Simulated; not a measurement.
# Charge state +1 of V_O in SiO2 (P3_221), part 2 of 2

Wanted: the geometry of V_O at charge +1 in SiO2 (P3_221), and the states that it brings. We take a cell of 72 host atoms with 1 O taken out.

Plane-wave PAW DFT, PBEsol; relaxation and single points of a defect supercell at fixed charge in a uniform background.

So far: The starting structure; Relaxing the atoms, PBEsol.

### 3. Single point

Level of this step: plane-wave PAW DFT, PBEsol; single point of a charged defect supercell on the structure relaxed with PBEsol; PAW set soft_1.

Defect states can disperse in a cell of this size, so the energy is taken again at a 2×2×2 shifted mesh, on the relaxed structure. This run also reports how far each state near the gap is spread, and the spin density at the nuclei.

The sampling is now a 2×2×2 shifted mesh.

qp1_M1.point/input.yaml reads:

```yaml
crystal:
  checkpoint: "../qp1_M1.relax.run"
  host: checkpoint
total_charge: 1
basis:
  ecutwfc: 420
  xc_grid: 2
hamiltonian:
  xc: pbesol
  pseudopotentials: { kind: paw, paw: { folder: soft_1 }, xc_functional: pbe }
kpoints:
  mp_grid: { grid: [2, 2, 2], shift: [0.5, 0.5, 0.5] }
magnetization:
  spin_polarized: true
  initial_magnetization: 1
  spin_locking: { lock_magnetization: hard }
scf:
  occupations: { method: fermi_dirac, width: 0.01 }
  max_iter: 100
output:
  forces: true
  eigenvalues: true
  charged_corrections:
    epsilon: [2.49, 2.49, 2.52]
    static_epsilon: [4.63, 4.63, 4.85]
    defect_position: [0.293754, 0.427321, 0.440657]
  eigenstates: { localisation: true }
  populations: true
  efg: {}
checkpoint:
  read: "../qp1_M1.relax.run"
  write: "../qp1_M1.point.run"
  compress: false
  write_wavefunctions: false
  write_every: 100000
```

Launch:

```console
$ dft run input.yaml --threads 4 --pin off --max-ram 7536MiB --backend cpu --events-out ev --progress --plain --runs-dir out
```

Numbers of over 12 decimals in the logs are rounded to 6 here.

The log of the run:

```text
[...]
crystal.checkpoint: the structure is that of <dir>, a `relax` run, at its step 8: its result, under pbesol at a charge of 1 e; 71 atoms read, 0 with a starting moment; crystal.structure_sha256 for this input is
[...]
Crystal: 71 atoms, lattice volume = 923.038 Å³
Basis set: ecut = 420 eV, 18049 PW (Γ), exchange–correlation on 144×144×150 points (8 copies of the dense FFT grid, shifted against one another)
Bands: 260, of which v1, the nominal top of the filled ones, is band 189 counted from 1 (188 counted from 0)
Symmetry: 1 space group operations
[...]
k-points: 4 of 8 (time reversal used)
[...]
Stability of the state it starts from, as read at its close in the collinear treatment: not read negative (Ritz values of 1 − χ₀K, real part plus size of imaginary part, from 1.0 to 1.4, by its mixing steps under no symmetry); [...]
Starting moments: Σ|m| = 1 μB on 71 of 71 sites; this step starts from the density that it was given
[...]
iter 1 solved again at ethr=1.33e-7 eV; its pass at ethr=3.10e-3 eV (dr2=5.00e-4 eV) is discarded
[...]
SCF iter   5: F=-41358.373771 eV  HF=-41358.373771 eV  |F-HF|=5.08e-9  |Δ(HF+E_count)|=   3.58e-8  Δρ=6.55e-7 (↑6.55e-7 ↓6.55e-7)  dr2=1.22e-8  dr2_m=5.47e-11  M=1.000 μB ∫|m|=1.034 μB  ethr=1.86e-11  ⟨swp⟩=3.5  Hψ=5063  notcnv=0
SCF 1 converged in 5 iterations: F = -41358.373771 eV  dr2 = 1.22e-8
[...]
SCF converged after 5 iterations
Magnetization: 1.0000 μB (189.0000 up, 188.0000 down)
Absolute magnetization: 1.0375 μB (∫|ρ↑−ρ↓|, with the PAW one-centre terms)
[...]
Per-site moments (μB) at R_I (Å): [(0.000583933, 0.664670), (-3.867643693501305e-6, 0.667385), (0.00139191, 0.664353), [... 68 left out ...]
Free energy (F): -41358.373771 eV
[...]
Internal energy: -41358.373771 eV  (E = F + TS)
E sigma→0 (E₀):  -41358.373771 eV
Fermi energy:    3.446939 (↑ 5.091307, ↓ 3.134936) eV
[...]
--- Forces (eV/Å), atoms counted from 1 ---
  atom   1  Si    -0.00730446    -0.00920758    -0.00594570
  atom   2  Si     0.00142009     0.00298315    -0.00059771
  [... 1 atom left out ...]
  atom   4  O     -0.00149517     0.00067595    -0.00103998
  [... 1 atom left out ...]
  atom   6  O      0.00929770    -0.00227843    -0.00024309
  [... 3 atoms left out ...]
  atom  10  Si     0.00502855     0.00680512    -0.00792446
  [... 3 atoms left out ...]
  atom  14  O     -0.01259780    -0.01095202     0.00059877
  [... 1 atom left out ...]
  atom  16  O      0.00308769     0.00271431     0.00262929
  [... 3 atoms left out ...]
  atom  20  Si     0.00576153    -0.00733526     0.00599875
  [... 3 atoms left out ...]
  atom  24  O     -0.00726136     0.00693444     0.00182793
  [... 1 atom left out ...]
  atom  26  O      0.00841595     0.01039104     0.00079287
  [... 1 atom left out ...]
  atom  28  Si    -0.00306283     0.00182200     0.00290780
  [... 6 atoms left out ...]
  atom  35  O      0.00895054     0.00296956     0.00579091
  [... 36 atoms left out ...]
  max |Σ_I F_I| component: 6.92e-5 eV/Å
--- PAW observables at the nuclei: V_zz in 10²¹ V/m², potentials from the cell's mean, atoms counted from 1 ---
  [... 6 lines on atoms farther from the defect left out ...]
  atom   4  O  V_zz =    +9.227637   η = 0.0697   by run symmetry: allowed
            electrostatic potential = -617.859357 V   contact ρ = 2144.710400 e/Å³   contact ρ_s (e/Å³): all electrons +0.396504, valence +0.490022
  [... 2 lines on atoms farther from the defect left out ...]
  atom   6  O  V_zz =    +9.821165   η = 0.1760   by run symmetry: allowed
[...]
atom  10  Si V_zz =    +5.540677   η = 0.0985   by run symmetry: allowed
[...]
atom  14  O  V_zz =    +9.778861   η = 0.4323   by run symmetry: allowed
[...]
atom  16  O  V_zz =    +9.912461   η = 0.3756   by run symmetry: allowed
[...]
atom  20  Si V_zz =    +5.743128   η = 0.2254   by run symmetry: allowed
[...]
atom  24  O  V_zz =   +10.018764   η = 0.2846   by run symmetry: allowed
[...]
atom  26  O  V_zz =    +9.780231   η = 0.1288   by run symmetry: allowed
[...]
atom  28  Si V_zz =    +1.956938   η = 0.7504   by run symmetry: allowed
[...]
atom  35  O  V_zz =    +9.181702   η = 0.2365   by run symmetry: allowed
[...]
F Makov-Payne    = n/a  (the rows are of the electrons' constant alone; dft place-levels tells what screens the charge)
[...]
--- Band table (eV; the first three rows and the last of 8) ---
[...]
[... further k-points left out ...]
--- Löwdin populations: 71 sites ---
  site symbol       q [e]    m [muB]
     0     Si      2.2882     0.0033
     1     Si      2.2910     0.0000
  [... 1 atom left out ...]
     3      O      6.6987     0.0664
  [... 1 atom left out ...]
     5      O      6.7061     0.0490
  [... 3 atoms left out ...]
     9     Si      2.4930     0.3163
  [... 3 atoms left out ...]
    13      O      6.7017     0.0646
  [... 1 atom left out ...]
    15      O      6.7121     0.0260
  [... 3 atoms left out ...]
    19     Si      2.4775     0.2708
  [... 3 atoms left out ...]
    23      O      6.7045     0.0493
  [... 1 atom left out ...]
    25      O      6.7035     0.0344
  [... 1 atom left out ...]
    27     Si      2.2830     0.0027
  [... 6 atoms left out ...]
    34      O      6.7407     0.0008
  [... 36 atoms left out ...]
  spilling = 0.013902 (of n_electrons = 377.000000)
```

Elapsed: 2.6 min, on 4 threads of Arm Neoverse V1, shared host; peak memory 4.7 GiB.

In the SCF lines HF is the Harris–Foulkes energy and dr2 the Hartree energy of the density residual, in eV; the loop may stop once dr2 is under the threshold and the program's other checks hold. Hψ counts applications of the Hamiltonian.

Under PBEsol at a 2×2×2 shifted mesh the largest force component on this structure is 0.02 eV/Å.

From eigenstates.tsv, first k-point; energies on the run's zero. The participation number counts the atoms that a state is spread over, of 71; bands count from 0.

```tsv
spin	band	energy (eV)	occupation	participation	largest share on	share
down	182	2.049	1.00	33.9	O61	0.07
down	183	2.065	1.00	31.8	O41	0.06
down	184	2.089	1.00	24.0	O67	0.09
down	185	2.138	1.00	35.9	O33	0.05
down	186	2.170	1.00	32.8	O68	0.06
down	187	2.186	1.00	29.7	O71	0.07
down	188	4.085	0.00	5.4	Si10	0.29
down	189	8.173	0.00	6.9	Si20	0.26
down	190	8.745	0.00	66.4	O68	0.02
down	191	9.325	0.00	55.7	Si20	0.04
down	192	9.550	0.00	49.7	Si20	0.06
up	183	2.060	1.00	32.5	O7	0.06
up	184	2.087	1.00	24.0	O67	0.09
up	185	2.135	1.00	35.5	O33	0.05
up	186	2.167	1.00	33.2	O68	0.05
up	187	2.184	1.00	30.1	O71	0.07
up	188	2.815	1.00	6.9	Si10	0.25
up	189	7.392	0.00	5.2	Si20	0.30
up	190	8.693	0.00	62.7	Si20	0.03
up	191	9.180	0.00	30.4	Si20	0.09
up	192	9.426	0.00	33.1	Si20	0.09
up	193	9.571	0.00	33.4	Si10	0.09
```

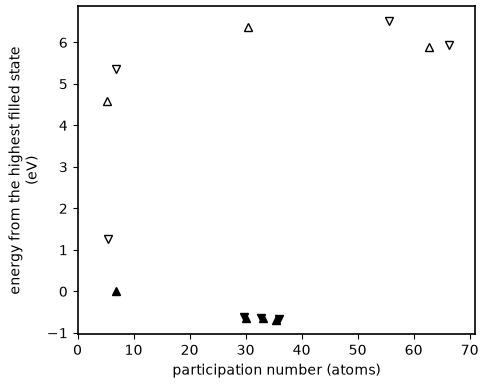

States next to the filling edge at the first k-point: energy against spread. Filled marks are occupied, open marks empty; triangles up and down are the spins.

Under PBEsol at the first k-point of a 2×2×2 shifted mesh, the highest filled state is spin up, spread over 7 of 71 atoms, and the lowest empty one, 1.27 eV above it, is spin down, spread over 5 of 71 atoms.

Valence electrons by atom (Löwdin), nearest atoms first, with the excess over far atoms of the same element, which can also hold differences between inequivalent host sites (the log counts sites from 0):

```tsv
atom	distance from the centre (Å)	electrons	excess
Si20	1.56	2.477	0.187
Si10	1.66	2.493	0.203
O24	2.27	6.704	-0.032
O14	2.49	6.702	-0.035
O16	2.52	6.712	-0.024
O26	2.57	6.703	-0.033
O4	2.58	6.699	-0.038
O6	2.71	6.706	-0.030
```

The largest moments in the atoms' spheres: O4 0.05, O14 0.05, O6 0.04, O24 0.04, Si10 0.03, Si20 0.03 μB.

Isotropic hyperfine couplings from the contact spin densities (Fermi contact term with core polarisation, no dipolar part), the largest:

```tsv
atom	isotope	distance from the centre (Å)	contact spin density (e/Å³)	A (MHz)
Si10	29Si	1.66	2.42	-319.0
Si20	29Si	1.56	1.94	-256.1
O6	17O	2.71	0.515	-46.3
O16	17O	2.52	0.443	-39.8
O4	17O	2.58	0.397	-35.6
O26	17O	2.57	0.358	-32.2
O24	17O	2.27	0.330	-29.6
O14	17O	2.49	0.274	-24.6
Si45	29Si	4.15	0.0956	-12.6
Si3	29Si	4.24	0.0925	-12.2
```

From the caveats of place-levels on the PBEsol run of this state at a 2×2×2 shifted mesh, each cut to its opening words:

- charge +1 (1 μB): its displacements don't fall off away from the defect: farther atoms stand 0.042 Å off the host's places
- charge +1 (1 μB): flagged: stability check not made

### 4. What came out

```
charge                                                                 : +1
total moment                                                           : 1.00 μB, locked in the input
energy gained in the first finished relaxation of this state as set up : 3.58 eV, from the randomly displaced start
largest displacement from the ideal sites                              : 0.43 Å
atoms nearest to the centre                                            : Si 1.56, Si 1.66, O 2.27, O 2.49, O 2.52, O 2.57, O 2.58 Å
highest filled state at the first k-point                              : spin up, spread over 7 of 71 atoms
lowest empty state at the first k-point                                : 1.27 eV above it, spin down, spread over 5 of 71 atoms
largest contact hyperfine coupling                                     : -319 MHz (29Si, Si10)
```

At charge +1 the cell relaxes by 3.58 eV from its start (a figure that depends in part on that start) in its first finished relaxation; after the last one (PBEsol) atoms stand up to 0.43 Å from the ideal sites; at the first k-point the highest filled state is spread over 7 of 71 atoms and the lowest empty one lies 1.27 eV above it. place-levels (PBEsol) holds charge +1 at 1 μB, and puts (+2/+1) at 2.61 eV (no change of the lowest state) and (+1/0) at 0.42 eV (no change of the lowest state) above the valence top, with a gap of 5.72 eV. The energy fell by 3.580 eV from the randomly displaced start; against the sites as typed, O24 ends farthest off, by 0.43 Å. Against a neutral run at the same places, place-levels reads the difference in charge as narrow (1.07 Å where it is widest against the cell, wide from 1.48 Å); the carrier so read can be that of either run. Keep in mind: PBEsol makes the gap too small and tends to spread out bound carriers.

[Logs are printed without paths, hosts, clocks, repeated set-up lines and the standing remarks that a program may print on its own settings, such as how far it seeks lower states.]

[Hosts, paths, dates, database ids (printed as entryN), source tags and the programs' standing remarks are cut or masked in the printed files.]

[A defect's name tells the site on which it was built; relaxed atoms can leave that site.]

[For some hosts the program warned that the k-mesh of the response run may be too coarse for force constants and the static dielectric constant; such warnings are not shown here.]
